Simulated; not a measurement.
## SnS2 (P-3m1): the HSE06 gap against the k mesh of the hybrid

Wanted: the cheapest k mesh of the hybrid that holds the HSE06 gap of SnS2 (P-3m1).

Method: DFT, HSE06, plane waves, PAW, in the unnamed code.

## 1. Starting point

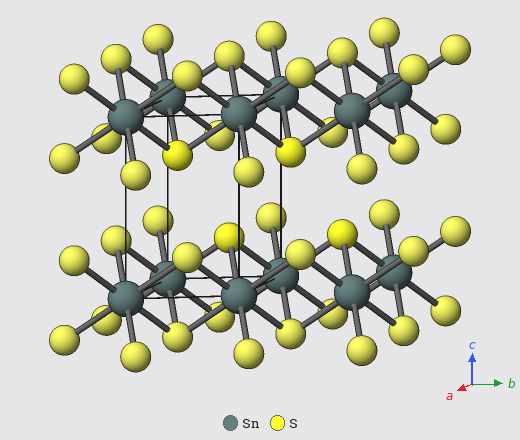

The starting structure, seen slightly off an axis (tin teal, sulfur yellow). 1×2×1 cells are drawn. Some periodic images of atoms are drawn too.

Geometry: measured lattice cell, ions relaxed with PBE; the structure entry is the Materials Project's. The runs that relaxed it are not among those shown. The default PAW set here is soft_2. Its files were made with PBE.

## 2. k mesh of the hybrid: 3×3×2

input.yaml

```yaml
crystal:
  lattice:
    - [3.6456, 0.0, 0.0]
    - [-1.8228, 3.157182, 0.0]
    - [0.0, 0.0, 5.8934]
  atoms:
    - { symbol: Sn, position: [0.0, 0.0, 0.0] }
    - { symbol: S, position: [0.3333333333, 0.6666666667, 0.252241485] }
    - { symbol: S, position: [0.6666666667, 0.3333333333, 0.747758515] }
kpoints:
  mp_grid: { grid: [3, 3, 2] }
  band_path:
    path:
      - [0.0, 0.0, 0.0]
      - [0.50000001, -2.0e-08, 0.0]
      - [0.33333334, 0.33333331, 0.0]
      - [0.0, 0.0, 0.5]
      - [0.50000001, -2.0e-08, 0.5]
      - [0.33333334, 0.33333331, 0.5]
      - [0.066666668, 0.066666662, 0.0]
      - [0.50000001, -2.0e-08, 0.35]
      - [0.0, 0.4166666667, 0.25]
    npoints: 1
hamiltonian:
  xc: hse06
scf:
  occupations: { method: fixed }
  n_extra_bands: 5
output:
  eigenvalues: true
```

Started as:

```sh
$ dft run input.yaml --threads 3 --pin off --max-ram 92160MiB --backend cuda --events-out ev --progress --plain --runs-dir out --devices 1 --max-vram 13GiB
```

Numbers of over 12 decimals in the logs are rounded to 6 here.

Log:

```text
scf.n_extra_bands = 5 over 13 filled bands (N_el = 26.0): the run solves 18 bands
exact exchange: scf.exx.singularity resolves to wigner_seitz, which cuts the screened interaction at the faces of the exchange supercell's Wigner-Seitz cell, so that each pair interacts once, at the shortest of its separations (the periodic images that this leaves out come, for a point-like exchange hole, to about 0.003 eV on a filled level). The cut falls within the interaction's reach, and what an exchange supercel [...]
GPUs: using 1 of 1 available (devices: 1).
Engine: dft, x86_64-unknown-linux-gnu
Pseudopotentials: kind: paw
Pseudopotential: Sn, paw, valence charge 14, recommended cutoff 420 eV (normal), Sn.paw
Pseudopotential: S, paw, valence charge 6, recommended cutoff 420 eV (normal), S.paw
Functional definition: HSE06
  parameter a = 0.25
  parameter omega = 0.11/bohr
  exchange = pbe_x - a*pbe_x_sr(omega) + a*exact_x_sr(omega)
  correlation = pbe_c
davidson cushion auto → on  (no smearing: the cushion is to keep the highest requested band from converging to the state above it; pin scf.eigensolver.cushion to override)
device memory: the entry about to start is reckoned to put 0.9 GiB on a device that reports 37.8 GiB free (of which the cap on the GPU budget leaves the run 13.0 GiB)
GPU FFT provider: cuFFT
GPU libraries: cuBLAS 13.8.2, cuFFT 12.4.0, cuSOLVER 12.3.4
Crystal: 3 atoms, lattice volume = 67.832 Å³
Basis set: ecut = 420 eV, 1315 PW (Γ)
Bands: 18, of which v1, the nominal top of the filled ones, is band 13 counted from 1 (12 counted from 0)
Symmetry: 12 space group operations
Space group: P-3m1 (ITA 164), of the structure as read, at distance tolerance 4.1e-5 Å
k-points: 6 of 18
Non-local potential: Sn, projectors of the file, l = 0: 2, l = 1: 2, l = 2: 2, l = 3: 2
Non-local potential: S, projectors of the file, l = 0: 2, l = 1: 2, l = 2: 2
PAW form: soft (Blöchl's): semilocal exchange-correlation on the pseudo side does not see the compensation charge
PAW frozen core: Sn, regenerated for the run's functional, and the local potential with it (the file was generated under x = pbe(κ = 0.804, μ = 0.219515), c = pbe(β = 0.066725))
PAW frozen core: S, regenerated for the run's functional, and the local potential with it (the file was generated under x = pbe(κ = 0.804, μ = 0.219515), c = pbe(β = 0.066725))
PAW one-centre angular grid: Sn, 590 points (default); XC on 64 Gauss nodes
PAW one-centre angular grid: S, 110 points (default); XC on 64 Gauss nodes
Initial density: superposition of atomic densities (neutral atoms: chi_scale 0, normalization atom), corrected by the library's trained network
Initial wavefunctions: pseudopotential atomic-orbital guess
GPU buffer pool allocated for 25000 grid points (all kernels)
GPU transforms: local potential and band sums: pruned to the plane-wave sphere, on 25×25×40
Functional: x = pbe(κ = 0.804, μ = 0.219515), c = pbe(β = 0.066725), warm-up for x = pbe(κ = 0.804, μ = 0.219515) + 0.25 (exact − pbe) at short range (hse, ω = 0.207870 Å⁻¹), c = pbe(β = 0.066725); HSE06 as pw.x's `hse` composes it (authors' and Libxc's form: `xc: wpbeh`)
SCF iter   1: F=—  HF=-7829.094871 eV  |F-HF|=—  |Δ(HF+E_count)|=         —  Δρ=3.09e-3  dr2=6.41e-3  ethr=1.77e-3  ⟨swp⟩=10.0  Hψ=521  notcnv=0
preconditioner: auto → none  [insulator: Δε(μ)=1.874 eV  Ē_g=16.505 eV  n_scr=22 (ndim 8)  ℏωp=23.0 eV  f_vac=0.022]
SCF iter   2: F=—  HF=-7829.094638 eV  |F-HF|=—  |Δ(HF+E_count)|=   2.32e-4  Δρ=1.42e-3  dr2=1.11e-3  ethr=2.47e-5  ⟨swp⟩=5.5  Hψ=360  notcnv=0  defer=3
SCF iter   3: F=—  HF=-7829.094894 eV  |F-HF|=—  |Δ(HF+E_count)|=   2.56e-4  Δρ=6.86e-4  dr2=4.56e-4  ethr=4.26e-6  ⟨swp⟩=4.2  Hψ=308  notcnv=0
iter 4 solved again at ethr=1.64e-7 eV; its pass at ethr=1.76e-6 eV (dr2=4.27e-5 eV) is discarded
SCF iter   4: F=-7829.094897 eV  HF=-7829.094909 eV  |F-HF|=1.16e-5  |Δ(HF+E_count)|=   1.42e-5  Δρ=1.93e-4  dr2=4.23e-5  ethr=1.64e-7  ⟨swp⟩=2.3  Hψ=545  notcnv=0
[...]
Frozen-core exchange: fock
SCF iter   1: F=—  HF=-7834.341364 eV  |F-HF|=—  |Δ(HF+E_count)|=         —  Δρ=6.12e-3  dr2=1.85e-2  ethr=1.63e-6  ⟨swp⟩=7.3  Hψ=590  notcnv=0
preconditioner: auto → none  [insulator: Δε(μ)=2.753 eV  Ē_g=18.594 eV  n_scr=22 (ndim 8)  ℏωp=23.0 eV  f_vac=0.023]
SCF iter   2: F=—  HF=-7834.336855 eV  |F-HF|=—  |Δ(HF+E_count)|=   4.51e-3  Δρ=2.72e-3  dr2=5.18e-3  ethr=1.63e-6  ⟨swp⟩=5.0  Hψ=426  notcnv=0
SCF iter   3: F=—  HF=-7834.336099 eV  |F-HF|=—  |Δ(HF+E_count)|=   7.56e-4  Δρ=1.09e-3  dr2=2.44e-3  ethr=1.63e-6  ⟨swp⟩=4.8  Hψ=404  notcnv=0
SCF iter   4: F=—  HF=-7834.344744 eV  |F-HF|=—  |Δ(HF+E_count)|=   8.65e-3  Δρ=8.89e-4  dr2=4.36e-4  ethr=1.63e-6  ⟨swp⟩=4.0  Hψ=426  notcnv=0
SCF iter   5: F=—  HF=-7834.344637 eV  |F-HF|=—  |Δ(HF+E_count)|=   1.07e-4  Δρ=9.80e-5  dr2=2.18e-5  ethr=1.45e-6  ⟨swp⟩=2.8  Hψ=250  notcnv=0
SCF iter   6: F=—  HF=-7834.344816 eV  |F-HF|=—  |Δ(HF+E_count)|=   1.78e-4  Δρ=1.33e-4  dr2=1.86e-5  ethr=1.38e-8  ⟨swp⟩=4.8  Hψ=455  notcnv=0
SCF iter   7: F=-7834.344810 eV  HF=-7834.344810 eV  |F-HF|=1.65e-8  |Δ(HF+E_count)|=   5.28e-6  Δρ=1.37e-5  dr2=3.65e-7  ethr=1.38e-8  ⟨swp⟩=4.2  Hψ=339  notcnv=0
SCF 2 stopped early in 7 iterations: F = -7834.344810 eV  dr2 = 3.65e-7
hybrid outer 1: dexx = +1.032e-2 eV, tail = 4.06e-5 eV
GPU FFT provider: cuFFT
GPU libraries: cuBLAS 13.8.2, cuFFT 12.4.0, cuSOLVER 12.3.4
GPU buffer pool allocated for 25000 grid points (all kernels)
GPU transforms: local potential and band sums: pruned to the plane-wave sphere, on 25×25×40
Exchange kernel: α = 0.2500, screened, ω = 0.2079 Å⁻¹, Wigner–Seitz truncation, v(0) = 939.2294 eV·Å³, q-mesh 3×3×2, nearest image of the exchange supercell L = 10.94 Å, pair-density grid 15×15×25, without the augmentation charges, whose exchange is taken in its separable form by FFT convolution over the k-point mesh (sized by the pseudopotential files, 24×24×40 at the most), smooth part of the exact exchange by density-matrix convolution in up to 605.1 MiB of GPU memory as planned if the GPU has room (build and FFT work areas not counted)
Frozen-core exchange: fock
SCF iter   1: F=—  HF=-7834.344633 eV  |F-HF|=—  |Δ(HF+E_count)|=         —  Δρ=1.84e-5  dr2=1.99e-7  ethr=7.81e-7  ⟨swp⟩=3.7  Hψ=260  notcnv=0
preconditioner: auto → none  [insulator: Δε(μ)=2.775 eV  Ē_g=18.637 eV  n_scr=22 (ndim 8)  ℏωp=23.0 eV  f_vac=0.025]
SCF iter   2: F=-7834.344634 eV  HF=-7834.344634 eV  |F-HF|=9.06e-9  |Δ(HF+E_count)|=   3.52e-7  Δρ=1.18e-5  dr2=7.13e-8  ethr=6.51e-10  ⟨swp⟩=5.7  Hψ=463  notcnv=0  defer=1
SCF 3 converged in 2 iterations: F = -7834.344634 eV  dr2 = 7.13e-8
hybrid outer 2: dexx = +2.087e-7 eV, tail = 1.54e-7 eV, Δε = 3.59e-3 eV (about 4.47e-4 eV left of the loop's levels)
device memory: the entry about to start is reckoned to put 0.4 GiB on a device that reports 32.2 GiB free (of which the cap on the GPU budget leaves the run 13.0 GiB)
NSCF: frozen V_eff on 9 k-points, pencils in batches of 32, up to order 80
hybrid SCF converged: 2 outer / 9 inner (+4 warm-up), last move |dexx| = 2.09e-7 eV, tail = 1.54e-7 eV
Stability not checked: this state was not tested for a lower state beside it, because the functional holds exact exchange (a hybrid, or Hartree-Fock), whose exchange loop this test does not read (fock_operator; see scf.lower_state_search)
Free energy (F): -7834.344634 eV
Frozen-core exchange: fock
Harris-Foulkes:  -7834.344634 eV  (|F-HF|=9.06e-9)
Internal energy: -7834.344634 eV  (E = F + TS)
E sigma→0 (E₀):  -7834.344634 eV
Fermi energy:    5.946601 eV
--- Per-component energies (eV) ---
  E_band       = -160.318172
  E_kinetic    = 400.475196
  E_local      = -1572.330923  (includes V_loc(G=0)·N_el)
  E_nonlocal   = 25.978945
  E_hartree    = 836.801305
  E_xc         = -454.661914
  E_vxc        = -215.579219  (∫ρ·V_xc dr)
  E_exx        = -59.195169  (= α·E_x^exact, valence–valence)
  E_paw        = -5410.872920  (= ΣΔE_a)
  E_vpaw       = -354.077616  (= ΣTr[D̂ρ^β])
  E_aug_tail   = 0.000002  (compensation charges beyond the density's cutoff)
  E_ewald      = -1600.611332
  E_core_change = 0.072176  (= ΣΔE_core)
  E_smearing   = -0.000000  (= −TS)
  E_closure    = -0.000000  (closes the sum)
  Σ components = -7834.344634   (vs F -7834.344634, Δ=0.00e0)
--- Band table (eV; the first three rows and the last of 6) ---
  k-point 0: bands = [... 9 lower, 5.3068, 5.6181, 5.6181, 5.9466, 8.8572, 10.6317, 12.5110, 12.5110, ... 1 higher]
  k-point 1: bands = [... 9 lower, 5.2061, 5.2061, 5.7706, 5.7706, 10.1080, 10.7073, 12.2183, 12.2183, ... 1 higher]
  k-point 2: bands = [... 9 lower, 3.0382, 3.5901, 5.4532, 5.7773, 8.9804, 11.6749, 13.2624, 13.2629, ... 1 higher]
  k-point 5: bands = [... 9 lower, 1.5597, 2.0974, 5.5995, 5.5995, 9.9656, 12.2739, 12.2739, 14.1842, ... 1 higher]
```

The job ended after 14 s (1 × NVIDIA H100 80GB HBM3 (shared by 6 runs) with 3 threads of AMD EPYC 7R13 (Zen 3), shared host; peak memory 1 GiB).

The column dr2 measures how far the density is from self-consistency, as an energy; F and HF (Harris–Foulkes) agree once it is small.

This step gave:

```yaml
gap: 2.233 eV
valence_top_at: k = (0.067, 0.067, 0.000)
conduction_bottom_at: k = (0.500, 0.000, 0.350)
least_direct_gap: 2.754 eV
exact_exchange_fraction: 0.25
```

The gap is indirect, with the least direct gap 0.52 eV higher.

## 3. k mesh of the hybrid: 6×6×2

input.yaml, as its differences from that of step 2:

```diff
@@ -10,3 +10,3 @@
 kpoints:
-  mp_grid: { grid: [3, 3, 2] }
+  mp_grid: { grid: [6, 6, 2] }
   band_path:
```

Log:

```text
[...]
GPUs: using 1 of 1 available (devices: 1).
[...]
GPU FFT provider: cuFFT
GPU libraries: cuBLAS 13.8.2, cuFFT 12.4.0, cuSOLVER 12.3.4
Crystal: 3 atoms, lattice volume = 67.832 Å³
Basis set: ecut = 420 eV, 1315 PW (Γ)
Bands: 18, of which v1, the nominal top of the filled ones, is band 13 counted from 1 (12 counted from 0)
[... 1 set-up line as in the run before ...]
[...]
k-points: 14 of 72
[...]
Fermi energy:    5.879629 eV
[...]
--- Band table (eV; the first three rows and the last of 14) ---
  k-point 0: bands = [... 9 lower, 5.3007, 5.6081, 5.6081, 5.8796, 8.7854, 10.5701, 12.4908, 12.4908, ... 1 higher]
  k-point 1: bands = [... 9 lower, 5.1967, 5.1967, 5.7628, 5.7628, 10.0360, 10.6462, 12.1992, 12.1992, ... 1 higher]
  k-point 2: bands = [... 9 lower, 4.4788, 4.4988, 5.8532, 5.8555, 9.7687, 11.4227, 12.4943, 12.9936, ... 1 higher]
  k-point 13: bands = [... 9 lower, 1.5126, 2.0613, 5.5410, 5.5410, 9.9374, 12.2486, 12.2486, 14.1699, ... 1 higher]
[key lines of the parts left out:]
Free energy (F): -7834.642417 eV
```

It took 18 s on 1 × NVIDIA H100 80GB HBM3 (shared by 6 runs) with 3 threads; peak memory 1.1 GiB; 23 s of CPU time.

Numbers from this step:

```
gap                  : 2.245 eV
valence top at       : k = (0.067, 0.067, 0.000)
conduction bottom at : k = (0.500, 0.000, 0.350)
least direct gap     : 2.728 eV
```

The gap is 2.245 eV, +0.012 eV from the run before at this level.

## 4. The series

Differences are against the last row; a negative gap means that bands overlap, and a run with a band path holds that path's time. Times are wall times on 1 × NVIDIA H100 80GB HBM3 (shared by 6 runs) with 3 threads of AMD EPYC 7R13 (Zen 3), shared host, good to a factor of about two.

```csv
k mesh of the hybrid,gap (eV),direct gap (eV),gap error (eV),energy error (meV/atom),irreducible k,time
3×3×2,2.233,2.754,−0.012,+99.3,6,14 s
6×6×2,2.245,2.728,+0.000,+0.0,14,18 s
```

## 5. What came out

| Property | Result |
| --- | --- |
| 3×3×2 | 2.233 eV |
| 6×6×2 | 2.245 eV |

In words: The gap holds to 0.02 eV from 3×3×2 on, the cheapest setting tried. At 3×3×2 the gap is off by −0.012 eV and the energy by +99 meV/atom. The gap is read over the mesh and added points near the edges, so meshes differ mainly through the density and, for a hybrid, the exchange operator.

[Paths, hosts, dates, memory and timing lines, banners, echoed tables and standing remarks are left out of the program output.]

[Logs are printed without paths, hosts, clocks, repeated set-up lines and the standing remarks that a program may print on its own settings, such as how far it seeks lower states.]

[Runs of the session that timed out or met a known fault of the program may be left out.]

[Cells called generated may have been cut or substituted from an entry of the Crystallography Open Database or the Materials Project.]

[Hosts, paths, dates, database ids (printed as entryN), source tags and the programs' standing remarks are cut or masked in the printed files.]
